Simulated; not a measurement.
# MgO (Fm-3m):C_Mg, thermodynamic levels from a 54-atom cell

Aim: at which Fermi levels does C_Mg in MgO (Fm-3m) change its charge? The model is a cell of 54 host atoms with 1 Mg taken out and 1 C put in.

Calculated with an electronic-structure code; place-levels on r2SCAN runs: charge-transition levels and formation energies with image-charge correction and potential alignment at the atomic sites; PAW set soft_1.

**Measured values to reproduce.**

“Electronic structure of alkaline earth and post-transition metal oxides” (2009, arxiv:0908.1581) quotes from earlier work for MgO, rocksalt (bulk crystal): band gap (literature experimental gap) 7.83 eV [Literature value based on experiment; other listed experimental values range from 7.7 to …].

## 1. Set-up

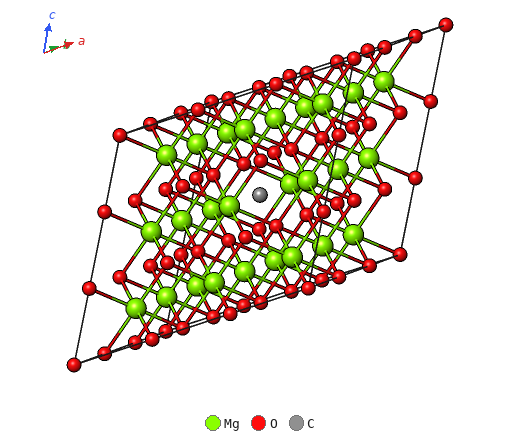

Start, viewed slightly off an axis; magnesium green, oxygen red, carbon grey. Bonds to atoms that aren't drawn are left out. Some periodic images of atoms are drawn too.

The cell holds 54 atoms: 26 Mg, 27 O and 1 C. Cell: a = 8.925 Å, b = 8.925 Å, c = 8.925 Å, α = 60.0°, β = 60.0°, γ = 60.0°. It derives from MgO (space group Fm-3m). Nearest the centre at fractional (0.667, 0.667, 0.333): C51 at 0.00 Å, O28 at 2.10 Å, O44 at 2.10 Å, O32 at 2.10 Å, O34 at 2.10 Å, O46 at 2.10 Å, O50 at 2.10 Å, Mg9 at 2.98 Å.

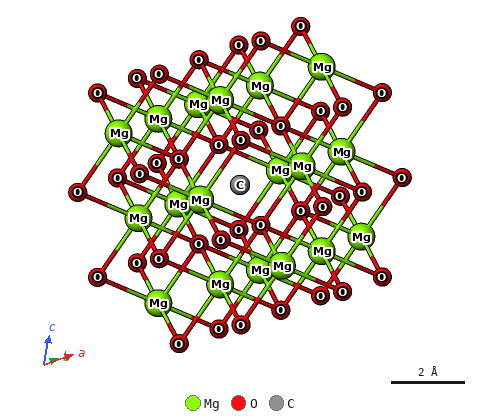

The atoms within 5 Å of the centre.

Coordinates:

```xyz
54
Lattice="0.0000 6.3112 6.3112 6.3112 0.0000 6.3112 6.3112 6.3112 0.0000" Properties=species:S:1:pos:R:3 pbc="T T T"
Mg    0.0000    0.0000    0.0000
O     2.1037    2.1037    2.1037
Mg    2.1037    2.1037    0.0000
O     4.2075    4.2075    2.1037
Mg    4.2075    4.2075    0.0000
O     6.3112    6.3112    2.1037
Mg    2.1037    0.0000    2.1037
O     4.2075    2.1037    4.2075
Mg    4.2075    2.1037    2.1037
O     6.3112    4.2075    4.2075
Mg    6.3112    4.2075    2.1037
O     8.4150    6.3112    4.2075
Mg    4.2075    0.0000    4.2075
O     6.3112    2.1037    6.3112
Mg    6.3112    2.1037    4.2075
O     8.4150    4.2075    6.3112
Mg    8.4150    4.2075    4.2075
O    10.5187    6.3112    6.3112
Mg    0.0000    2.1037    2.1037
O     2.1037    4.2075    4.2075
Mg    2.1037    4.2075    2.1037
O     4.2075    6.3112    4.2075
Mg    4.2075    6.3112    2.1037
O     6.3112    8.4150    4.2075
Mg    2.1037    2.1037    4.2075
O     4.2075    4.2075    6.3112
Mg    4.2075    4.2075    4.2075
O     6.3112    6.3112    6.3112
Mg    6.3112    6.3112    4.2075
O     8.4150    8.4150    6.3112
Mg    4.2075    2.1037    6.3112
O     6.3112    4.2075    8.4150
Mg    6.3112    4.2075    6.3112
O     8.4150    6.3112    8.4150
Mg    8.4150    6.3112    6.3112
O    10.5187    8.4150    8.4150
Mg    0.0000    4.2075    4.2075
O     2.1037    6.3112    6.3112
Mg    2.1037    6.3112    4.2075
O     4.2075    8.4150    6.3112
Mg    4.2075    8.4150    4.2075
O     6.3112   10.5187    6.3112
Mg    2.1037    4.2075    6.3112
O     4.2075    6.3112    8.4150
Mg    4.2075    6.3112    6.3112
O     6.3112    8.4150    8.4150
Mg    6.3112    8.4150    6.3112
O     8.4150   10.5187    8.4150
Mg    4.2075    4.2075    8.4150
O     6.3112    6.3112   10.5187
C     6.3112    6.3112    8.4150
O     8.4150    8.4150   10.5187
Mg    8.4150    8.4150    8.4150
O    10.5187   10.5187   10.5187
```

Screening for the image-charge correction: ε∞ = 3.24, ε0 = 10.37, from a response run on this crystal (DFPT, PBEsol) at that run's own cell.

The cell's shortest repeat is 8.9 Å.

## 2. Charge states

A transition level is the Fermi level at which two charge states cost the same, so each charge needs its own total energy, at its own relaxed structure.

Random displacements of about 0.05 Å break the site symmetry at the start, so that the relaxation can reach a distorted minimum if there is one. Forces are taken at one point at (¼, ¼, ¼). The cell holds 1 electron more than the neutral one, with a uniform background that keeps it neutral on the whole. The electron count is odd, so at least one spin is unpaired; this run locks the moment at 1 μB.

The sampling was tested on the host first: at the k-points planned (1x1x1 shifted 0.25 0.25 0.25) its energy lies 0.020 eV an atom from the dense-mesh value, under the bound of 0.02 eV set for this test; that bounds the host's error, not the defect's.

One state's input; the others differ in charge, spin, start and seed, and in occupations where the table says so.

Contents of qm1_M1.relax/input.yaml:

```yaml
crystal:
  lattice:
    - [0.0, 2.10374764, 2.10374764]
    - [2.10374764, 0.0, 2.10374764]
    - [2.10374764, 2.10374764, 0.0]
  atoms:
    - { symbol: Mg, position: [0.0, 0.0, 0.0] }
    - { symbol: O, position: [0.5, 0.5, 0.5] }
  supercell: [3, 3, 3]
  defects: [{ substitution: { at: 50, symbol: C } }]
total_charge: -1
basis:
  ecutwfc: 500
  xc_grid: 2
hamiltonian:
  xc: r2scan
  pseudopotentials: { kind: paw, paw: { folder: soft_1 } }
kpoints:
  mp_grid: { grid: [1, 1, 1], shift: [0.25, 0.25, 0.25] }
magnetization:
  spin_polarized: true
  initial_magnetization: 1
  spin_locking: { lock_magnetization: hard }
scf:
  occupations: { method: fixed }
  max_iter: 80
output:
  forces: true
  charged_corrections: { epsilon: 3.24, static_epsilon: 10.37 }
relax:
  f_tol: 0.02
  max_steps: 80
  random_displacement: { amplitude: 0.05, seed: 2438 }
checkpoint:
  write: "../qm1_M1.relax.run"
  compress: false
  write_wavefunctions: true
  write_every: 100000
```

Run with:

```
> dft run input.yaml --threads 4 --pin off --max-ram 7536MiB --backend cpu --events-out ev --progress --plain --runs-dir out
```

Defect states can disperse in a cell of this size, so the energy is taken again at a 2×2×2 shifted mesh, on the relaxed structure.

The run of this state that the levels use, under r2SCAN:

Contents of qm1_M1.point/input.yaml:

```yaml
crystal:
  checkpoint: "../qm1_M1.relax.run"
  host: checkpoint
total_charge: -1
basis:
  ecutwfc: 500
  xc_grid: 2
hamiltonian:
  xc: r2scan
  pseudopotentials: { kind: paw, paw: { folder: soft_1 } }
kpoints:
  mp_grid: { grid: [2, 2, 2], shift: [0.5, 0.5, 0.5] }
magnetization:
  spin_polarized: true
  initial_magnetization: 1
  spin_locking: { lock_magnetization: hard }
scf:
  occupations: { method: fermi_dirac, width: 0.01 }
  max_iter: 80
output:
  forces: true
  eigenvalues: true
  charged_corrections:
    epsilon: 3.24
    static_epsilon: 10.37
    defect_position: [0.666667, 0.666667, 0.333333]
  eigenstates: { localisation: true }
  populations: true
  efg: {}
checkpoint:
  read: "../qm1_M1.relax.run"
  write: "../qm1_M1.point.run"
  compress: false
  write_wavefunctions: false
  write_every: 100000
```

Relaxations under r2SCAN at one point at (¼, ¼, ¼); times on 4 threads of Arm Neoverse V1, shared host:

```tsv
charge	moment (μB)	occupations	outcome	steps	largest displacement against the far atoms (Å)	time
−1	1	fixed	converged	28	0.99	11 min
0	0	fixed	converged	17	0.49	3.2 min
+1	1	fixed	converged	9	0.73	4.1 min
+2	0	fixed	converged	12	0.96	3.1 min
```

Single points under r2SCAN at a 2×2×2 shifted mesh; times on 4 threads of Arm Neoverse V1, shared host:

```tsv
charge	moment (μB)	occupations	outcome	time
−1	1	fermi-dirac	converged	3.3 min
0	0	fermi-dirac	converged	69 s
+1	1	fermi-dirac	converged	2.3 min
+2	0	fermi-dirac	converged	64 s
```

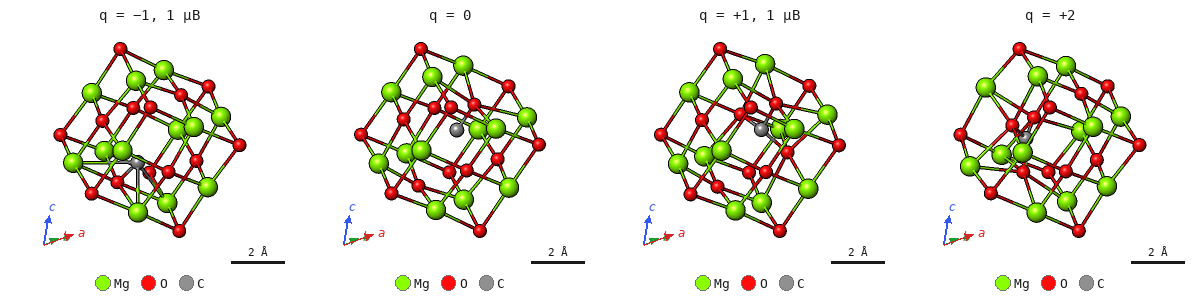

The structures near the centre after relaxation with r2SCAN, by charge.

Distances (Å) from C51 to the nearest atoms after relaxation with r2SCAN:

```tsv
charge	moment (μB)	1.	2.	3.	4.	5.	6.
−1	1	O 1.30	Mg 2.32	O 2.42	O 2.44	O 2.47	Mg 2.51
0	0	O 1.24	O 2.26	O 2.27	O 2.30	O 2.30	O 2.73
+1	1	O 1.41	O 1.41	O 1.41	Mg 2.55	Mg 2.55	Mg 2.55
+2	0	O 1.29	O 1.29	O 1.29	Mg 2.47	Mg 2.47	Mg 2.48
```

## 3. Placing the levels, r2SCAN

A charged cell interacts with its images and the background, and its potential has another zero than the host's. place-levels removes the first by a point-charge model, screened by the static dielectric constant since the ions have relaxed around the charge, and the second by comparing potentials at atoms far from the defect.

The host is a run of the defect-free crystal in the same cutoffs, grids and k-points, so that basis and sampling errors cancel in part in the differences. The host is run in a cell of 2 atoms on a matching mesh. Its band edges are searched through the zone by a band path, so the gap is smaller than, or equal to, that on the mesh. Chemical potentials are energies per atom of Mg (hcp) and C (diamond), run with the same functional and cutoff. Carbon is taken as diamond, which semilocal functionals can put about 0.1 eV an atom over graphite.

Contents of levels.point.yaml:

```yaml
host:
  run: host.point.run
states: [qm1_M1.point.run, q0.point.run, qp1_M1.point.run, qp2.point.run]
geometry_from:
  qm1_M1.point.run: qm1_M1.relax.run
  q0.point.run: q0.relax.run
  qp1_M1.point.run: qp1_M1.relax.run
  qp2.point.run: qp2.relax.run
chemical_potentials:
  Mg:
    energy: -1926.407918
    dataset: "<sha256 of the dataset>"
  C:
    energy: -251.553391
    dataset: "<sha256 of the dataset>"
epsilon: 3.24
static_epsilon: 10.37
vertical:
  - { from: qm1_M1.point.run, to: qm1_M1.point_neutral.run }
  - { from: qp1_M1.point.run, to: qp1_M1.point_neutral.run }
  - { from: qp2.point.run, to: qp2.point_neutral.run }
```

Run with:

```
> dft place-levels levels.point.yaml -- --threads 4 --pin off --max-ram 7536MiB
```

Numbers of over 12 decimals in the logs are rounded to 6 here.

Output:

```text
[... repeated set-up lines and file paths are left out, and long positions are rounded to six places ...]
(+2/+1) 2.193 eV above the valence edge, 3.485 eV under the conduction edge
(+1/0) 2.983 eV above the valence edge, 2.695 eV under the conduction edge
(0/-1) 4.170 eV above the valence edge, 1.508 eV under the conduction edge
formation energy of charge +2: +4.485 eV with the Fermi level at the valence edge
formation energy of charge +1: +6.678 eV with the Fermi level at the valence edge
formation energy of charge 0: +9.661 eV with the Fermi level at the valence edge
formation energy of charge -1: +13.831 eV with the Fermi level at the valence edge
vertical -1 to 0: no energy, since no alignment is typed
  the change from vertical[0].from (qm1_M1.point.run) to vertical[0].to (qm1_M1.point_neutral.run): by its potential at epsilon 3.24 it stands at 0.584 0.752 0.225, with an rms radius of about 1.5 Å (0.9 0.9 0.8 Å across the planes of the cell's vectors); [...]
vertical +1 to 0: no energy, since no alignment is typed
  the change from vertical[1].from (qp1_M1.point.run) to vertical[1].to (qp1_M1.point_neutral.run): by its potential at epsilon 3.24 it stands at 0.700 0.698 0.366, with an rms radius of about 1.7 Å (1.0 1.0 1.0 Å across the planes of the cell's vectors); [...]
vertical +2 to 0: no energy, since no alignment is typed
  the change from vertical[2].from (qp2.point.run) to vertical[2].to (qp2.point_neutral.run): by its potential at epsilon 3.24 it stands at 0.480 0.742 0.407, with an rms radius of about 2.3 Å (1.1 1.4 1.4 Å across the planes of the cell's vectors); [...]
  edges by r2scan, gap 5.678 eV; the host is sampled to repeats of 17.85 Å
  the defect's cells are sampled to repeats of 17.85 Å, like sampling
  charge +2: -65790.7389 eV with its correction of +0.641 eV, at epsilon 10.37, aligned at sites: -0.1841 eV, mean over 21 atomic sites at or beyond 4.46 Å from the defect at [0.6667, 0.6667, 0.3333], with -0.000000 for the charge's moments and without [...]
  charge +1: -65780.8618 eV with its correction of +0.066 eV, at epsilon 10.37, aligned at sites: -0.1865 eV, mean over 21 atomic sites at or beyond 4.46 Å from the defect at [0.6667, 0.6667, 0.3333], with +0.000000 for the charge's moments and without [...]
  charge 0: +0.000 eV for its dipole among its images, +0.175 omitted
  charge -1: -65758.3397 eV with its correction of +0.408 eV, at epsilon 10.37, aligned at sites: -0.1560 eV, mean over 21 atomic sites at or beyond 4.46 Å from the defect at [0.6667, 0.6667, 0.3333], with -0.000000 for the charge's moments and without [...]
  of states[3] (qp2.point.run): it parts from the run at its places by a charge that spreads by about 1.4 Å along one vector (1.3 Å or more is wide), by its potential at epsilon 3.24, taken for that of held ions (one typed too small widens it), where the cell [...]
  of states[2] (qp1_M1.point.run): its alignment with the host at atomic sites is doubtful: the cell is too small to show whether the defect's potential has decayed: take a larger one; [...]
  of states[1] (q0.point.run): its alignment with the host at atomic sites is doubtful: the cell is too small to show whether the defect's potential has decayed: take a larger one; [...]
  of states[0] (qm1_M1.point.run): its alignment with the host at atomic sites is doubtful: the cell is too small to show whether the defect's potential has decayed: take a larger one; stability_check_not_made
  of vertical[0].from (qm1_M1.point.run): stability_check_not_made
  of vertical[1].from (qp1_M1.point.run): stability_check_not_made
  of vertical[2].from (qp2.point.run): it parts from the run at its places by a charge that spreads by about 1.4 Å along one vector (1.3 Å or more is wide), by its potential at epsilon 3.24, taken for that of held ions (one typed too small widens it), where [...]
```

Elapsed: 0.49 s, on 4 threads of Arm Neoverse V1, shared host.

Levels between the charges placed, in eV above the valence top:

```tsv
	gap (eV)	(+2/+1)	(+1/0)	(0/−1)
r2SCAN	5.68	2.19	2.98	4.17
```

Corrections by state:

```tsv
charge	moment (μB)	image terms and alignment (eV)	band filling (eV)	ε used	over the lowest of its charge, as the program ranks them, band filling apart (eV)
+2	0.0	0.641	-	10.37	0.000
+1	1.0	0.066	-	10.37	0.000
0	0.0	0.000	-	-	0.000
−1	1.0	0.408	-	10.37	0.000
```

The charged structures listed were also run neutral, and place-levels reads from each pair, by the potential or the spins, how wide the charge is by which they differ; that can be the carrier of either run.

```tsv
charge	rms radius (Å)	spread where it is widest against the cell (Å)	wide from (Å)	reading
+2	2.3	1.40	1.26	wide
+1	1.7	0.97	1.26	narrow
−1	1.5	0.92	1.26	narrow
```

The neutral runs of these pairs need not share the spin of the lowest neutral state, and very wide values only mean spread over the cell.

From the program's caveats on the states, each cut to its opening words:

- charge +2: it parts from the run at its places by a charge that spreads by about 1.4 Å along one vector (1.3 Å or more is wide), by its potential at epsilon 3.24, taken [...]
- charge +2, +1 (1 μB), 0, −1 (1 μB): its alignment with the host at atomic sites is doubtful: the cell is too small to show whether the defect's potential has decayed: take a larger one
- charge +2: the far atoms show a dipole or second moment of the defect's charge, for which the correction takes or leaves out 0.486 eV: further moments aren't read, and [...]
- charge +1 (1 μB): the far atoms show a dipole or second moment of the defect's charge, for which the correction takes or leaves out 0.545 eV: further moments aren't read, and [...]
- charge +1 (1 μB), −1 (1 μB): flagged: stability check not made
- charge 0: the far atoms show a dipole or second moment of the defect's charge, for which the correction takes or leaves out 0.175 eV: further moments aren't read, and [...]

Chemical potentials of the elements' reference phases, run alike. Formation energy by charge state (elemental references; gap 5.68 eV):

```tsv
charge	at valence top (eV)	at conduction bottom (eV)	correction included (eV)
+2	4.49	15.84	0.64
+1	6.68	12.36	0.07
0	9.66	9.66	0.00
−1	13.83	8.15	0.41
```

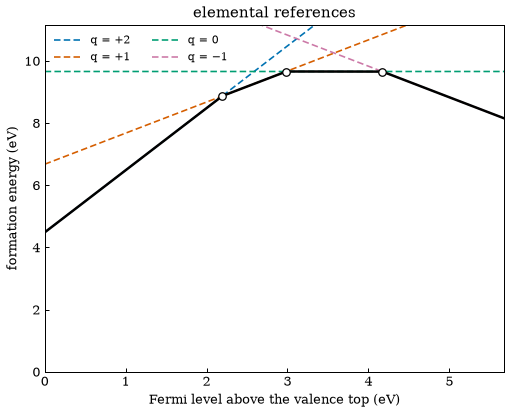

Formation energy against Fermi level; the thick line follows the lowest charge state and circles mark the transition levels.

The charge transition levels (eV, zero at the valence-band top of the host):

```tsv
	conduction bottom	valence top
C_Mg	5.68	0.00
```

```tsv
	level	energy (eV)
C_Mg	(+2/+1)	2.19
C_Mg	(+1/0)	2.98
C_Mg	(0/−1)	4.17
```

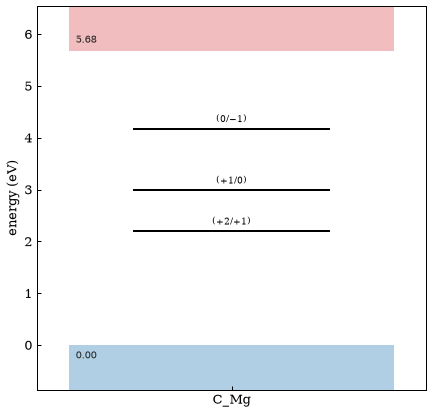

Charge transition levels. Shaded: valence and conduction bands.

## 4. The same at the relaxations' own k-points

The relaxations' own energies give the levels at their sampling, for comparison.

Contents of levels.relax_mesh.yaml:

```yaml
host:
  run: host.relax.run
states: [qm1_M1.relax.run, q0.relax.run, qp1_M1.relax.run, qp2.relax.run]
chemical_potentials:
  Mg:
    energy: -1926.407918
    dataset: "<sha256 of the dataset>"
  C:
    energy: -251.553391
    dataset: "<sha256 of the dataset>"
```

Run with:

```
> dft place-levels levels.relax_mesh.yaml -- --threads 4 --pin off --max-ram 7536MiB
```

Output:

```text
(+2/+1) 2.225 eV above the valence edge, 3.434 eV under the conduction edge
(+1/0) 2.955 eV above the valence edge, 2.704 eV under the conduction edge
(0/-1) 4.115 eV above the valence edge, 1.544 eV under the conduction edge
formation energy of charge +2: +4.392 eV with the Fermi level at the valence edge
formation energy of charge +1: +6.617 eV with the Fermi level at the valence edge
formation energy of charge 0: +9.572 eV with the Fermi level at the valence edge
formation energy of charge -1: +13.687 eV with the Fermi level at the valence edge
  edges by r2scan, gap 5.659 eV; the host is sampled to repeats of 8.93 Å
[... the lines on each state left out ...]
```

Wall time 0.15 s (4 threads).

Levels between neighbouring charges, in eV above the valence top:

```tsv
	gap (eV)	(+2/+1)	(+1/0)	(0/−1)
one point at (¼, ¼, ¼)	5.66	2.23	2.95	4.12
a 2×2×2 shifted mesh	5.68	2.19	2.98	4.17
```

Going from one point at (¼, ¼, ¼) to a 2×2×2 shifted mesh moves the levels that carry no band-filling term by up to 0.05 eV and formation energies against the elements by up to 0.14 eV.

## 5. Outcome

```json
{
  "gap of the host": "5.68 eV (r2SCAN)",
  "level (plus 2/plus 1)": "2.19 eV above the valence top",
  "level (plus 1/0)": "2.98 eV above the valence top",
  "level (0/minus 1)": "4.17 eV above the valence top",
  "lowest of the charges placed, just above the valence top (0.02 eV)": "+2",
  "lowest of the charges placed, just below the conduction bottom (0.02 eV)": "−1",
  "lowest formation energy at mid-gap of the charges run, elemental references": "9.52 eV"
}
```

What this shows: Of the charges placed (−1, 0, +1 and +2), the lowest changes at 2.19 eV (+2/+1), 2.98 eV (+1/0) and 4.17 eV (0/−1) above the valence top, in a gap of 5.68 eV. Charges above +2 and below −1 were not placed, so these runs say nothing of levels that involve them. States placed: +2 at 0 μB; +1 at 1 μB; 0 at 0 μB; −1 at 1 μB. Other spin states or structures, where not listed, weren't placed. At charge −1 and +2 the atom put in ends up to 1.0 Å from its starting place, so the name tells the start alone and the levels can join different sites. C is taken at its element; compounds, which aren't counted here, bound the chemical potentials and would shift these formation energies. Going from one point at (¼, ¼, ¼) to a 2×2×2 shifted mesh moves the levels that carry no band-filling term by up to 0.05 eV and formation energies against the elements by up to 0.14 eV. The program doubts the alignment of potentials for at least one state, a sign that the cell is small. Keep in mind: the images are only 8.9 Å apart; r2SCAN makes the gap too small and tends to spread out bound carriers; where a gas molecule sets a chemical potential or the host's formation energy, its binding is uncorrected; force components of up to 0.19 eV/Å remain in a run at the final settings.

Comparison with the measured values:

```
                             quantity  measured           r2SCAN
band gap (least gap of the host) (eV)      7.83  5.68 (-2.15 eV)
```

Measured values from arxiv:0908.1581 (2009).

How well it matches: The band gap is off by -2.15 eV: a clear miss. Local and semilocal functionals usually give gaps below the measured ones. Zero-point and thermal motion shift the measured gap.

[Logs are printed without paths, hosts, clocks, repeated set-up lines and the standing remarks that a program may print on its own settings, such as how far it seeks lower states.]

[Hosts, paths, dates, database ids (printed as entryN), source tags and the programs' standing remarks are cut or masked in the printed files.]

[Where a table of states has a column of steps, it counts the stored structures, which are thinned; the runs took as many ionic steps or more.]

[A defect's name tells the site on which it was built; relaxed atoms can leave that site.]

[For some hosts the program warned that the k-mesh of the response run may be too coarse for force constants and the static dielectric constant; such warnings are not shown here.]
